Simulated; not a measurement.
# Bands by layer and vacuum level of the (100) face of hcp Ti (12-atom slab), part 3 of 3

How far below the vacuum do the levels of the (100) face of hcp Ti (12-atom slab) lie, and where along the normal do they sit?

DFT, PBEsol, plane-wave PAW, default files, scalar-relativistic.

So far, work function, upper face (eV): step 3 (relaxation) 4.02.

### 4. Layer-resolved bands, DOS and potential (continued)

Shapes are the site's partial DOS without matrix elements, which overweights lines from ligand s bands. Table of intensity, Ti L-alpha by emission energy less the core level's binding energy, zero at the Fermi level; read off at these points:

```
emission energy less the core level's binding energy (eV)  intensity, Ti L-alpha (% of the unpolarised maximum)
                                                    -7.50                                                 0.334
                                                    -7.00                                                 0.403
                                                    -6.50                                                 0.498
                                                    -6.00                                                 0.638
                                                    -5.50                                                 0.867
                                                    -5.00                                                  1.28
                                                    -4.50                                                  2.04
                                                    -4.00                                                  3.59
                                                    -3.50                                                  6.93
                                                    -3.00                                                  16.3
                                                    -2.50                                                  36.7
                                                    -2.00                                                  60.9
                                                    -1.50                                                  72.3
                                                    -1.00                                                  90.2
                                                    -0.78                                                  99.5
                                                    -0.50                                                  90.7
                                                     0.00                                                  43.9
                                                     0.50                                                  6.85
                                                     1.00                                                  2.94
```

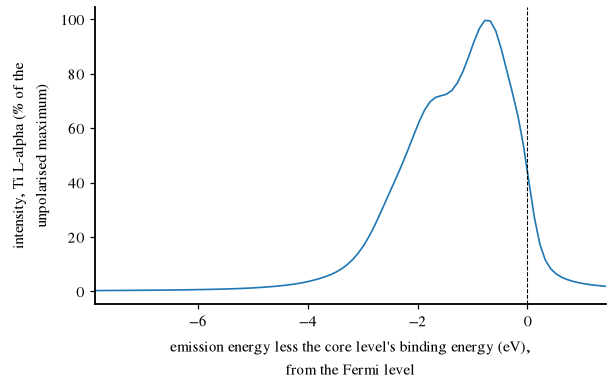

Intensity, Ti L-alpha against emission energy less the core level's binding energy.

Recipe: projected DOS times atomic cross section and asymmetry factor (linear light, 54.7° from the polarisation), occupied states only, Fermi edge at 20 K, a Lorentzian width of 0.1 eV growing by 0.08 eV per eV of binding energy, and a resolution of 0.45 eV. Each atom is damped by exp[−depth/(λ cos θ)], θ = 30° from the normal, λ from the universal curve. Curves are cut 10 eV under the photon energy, above any shell that the free atom's threshold puts out of reach, or at the lower edge of the window: 7.9 eV at 21.2 eV, 7.9 eV at 60 eV, 7.9 eV at 1486.7 eV and 7.9 eV at 5414.7 eV. A star in tables and legends marks shells that hold the states left over by the projection (3.2 % of the filled ones), a stand-in for orbitals that the files don't project on. Matrix elements of the solid and inelastic losses aren't modelled, nor non-dipole terms, which matter above 3 keV.

How the area divides among the shells (%):

```
 shell  21.2 eV  60 eV  1486.7 eV  5414.7 eV
 Ti 4s      0.9    1.1       41.8       88.3
Ti 4p*      0.1    0.1        1.8        1.4
 Ti 3d     98.9   98.9       56.4       10.3
```

Regions along c: top from 17.6 to 24.3 Å, middle from 11.0 to 16.6 Å.

States with weight above 0.08 nearest the zero at X of the zone, within the window kept, -6.0 to 0.7 eV (levels that the program groups as degenerate share a row):

```
E (eV)  weight, total  weight, top  weight, middle
  0.29           1.00         0.08            0.81
  0.37           1.00         0.48            0.01
  0.37           1.00         0.48            0.02
  0.41           1.00         0.09            0.42
  0.52           1.00         0.35            0.11
  0.56           1.00         0.44            0.04
  0.56           1.00         0.05            0.60
  0.58           1.00         0.08            0.68
  0.60           1.00         0.08            0.52
  0.64           1.00         0.40            0.08
```

States with weight above 0.08 nearest the zero at Γ of the zone, within the window kept, -6.0 to 0.7 eV (levels that the program groups as degenerate share a row):

```
E (eV)  weight, total  weight, top  weight, middle
 -0.53           1.00         0.13            0.64
 -0.33           1.00         0.33            0.21
 -0.30           1.00         0.38            0.11
 -0.24           1.00         0.31            0.33
  0.04           1.00         0.35            0.19
  0.17           1.00         0.32            0.26
  0.21           1.00         0.12            0.57
  0.46           1.00         0.22            0.37
  0.54           1.00         0.35            0.09
  0.54           1.00         0.26            0.25
```

States with weight above 0.08 nearest the zero at Y of the zone, within the window kept, -6.0 to 0.7 eV (levels that the program groups as degenerate share a row):

```
E (eV)  weight, total  weight, top  weight, middle
 -0.79           2.00         0.20            1.18
 -0.74           2.00         0.95            0.06
 -0.66           2.00         0.51            0.53
 -0.43           2.00         0.45            0.86
 -0.11           2.00         0.28            1.27
  0.11           2.00         0.67            0.20
  0.20           2.00         0.80            0.27
  0.43           2.00         0.51            0.81
  0.63           2.00         0.22            1.36
  0.63           2.00         0.45            0.76
```

States with weight above 0.08 nearest the zero at S of the zone, within the window kept, -6.0 to 0.7 eV (levels that the program groups as degenerate share a row):

```
E (eV)  weight, total  weight, top  weight, middle
 -0.83           2.00         0.59            0.51
 -0.79           2.00         0.23            1.15
 -0.73           2.00         0.61            0.39
 -0.62           2.00         0.40            0.68
 -0.61           2.00         0.40            1.06
 -0.33           2.00         0.48            0.71
 -0.05           2.00         0.45            0.92
  0.20           2.00         0.61            0.60
  0.50           2.00         0.43            0.82
  0.62           2.00         0.61            0.59
```

The largest force component on a free atom is 0.027 eV/Å, so the atoms are at rest for these settings too. At the Fermi level the DOS is 18.67 states/eV a cell, and on the broadened curves Ti 3d holds 89 % of the total there.

### 5. Results

```
work function                                                                 : 4.03 eV
states held at the top                                                        : 0.37 eV at X (48 % on each face); 0.37 eV at X (48 % on each face); 0.56 eV at X (44 % on each face); -0.73 eV at X (48 % on each face)
Ti 3d centre of the filled part above −10 eV, from the plotted curve, middle  : -1.27 eV
Ti 3d centre of the filled part above −10 eV, from the plotted curve, layer 1 : -0.96 eV
Ti 3d centre of the filled part above −10 eV, from the plotted curve, layer 3 : -1.35 eV
```

The Fermi level of the (100) face of hcp Ti (12-atom slab) lies 4.03 eV below the vacuum. 9 levels of weight over 0.3 between −3.0 and 0.7 eV at the labelled points keep to the outer layers (over 36 % in the top region, under 6 % in the middle), as surface states do; of these the nearest to the zero is at 0.37 eV (X), an empty state that only inverse or two-photon photoemission would see. In the main run, from 1486.7 eV towards hard X-rays the Ti 4s share grows by 47 points, as its cross section falls more slowly with photon energy than those of the shells it gains on. The slab's own atoms span 13.0 Å, so bulk bands appear as a few quantum-well levels, and states of the two faces can mix.

Wall times of the underlying runs (PBEsol, Ti, cutoff 420 eV), all on 4 threads of Arm Neoverse V2, shared host:

| run | atoms | k-mesh | wall time |
| --- | --- | --- | --- |
| SCF | 2 | 12×12×6 | 1.2 s |
| relaxation of atoms | 12 | 10×6×1 | 53 s |
| SCF, states at listed k-points, fields at the nuclei and DOS | 12 | 12×8×1 | 40 s |

[Logs are printed without paths, hosts, clocks, repeated set-up lines and the standing remarks that a program may print on its own settings, such as how far it seeks lower states.]

[Hosts, paths, dates, database ids (printed as entryN), source tags and the programs' standing remarks are cut or masked in the printed files.]

[Maps of the electrostatic potential energy from the program leave out the sawtooth potential of an applied field or a dipole correction, so their vacuum need not be flat; work functions include it.]
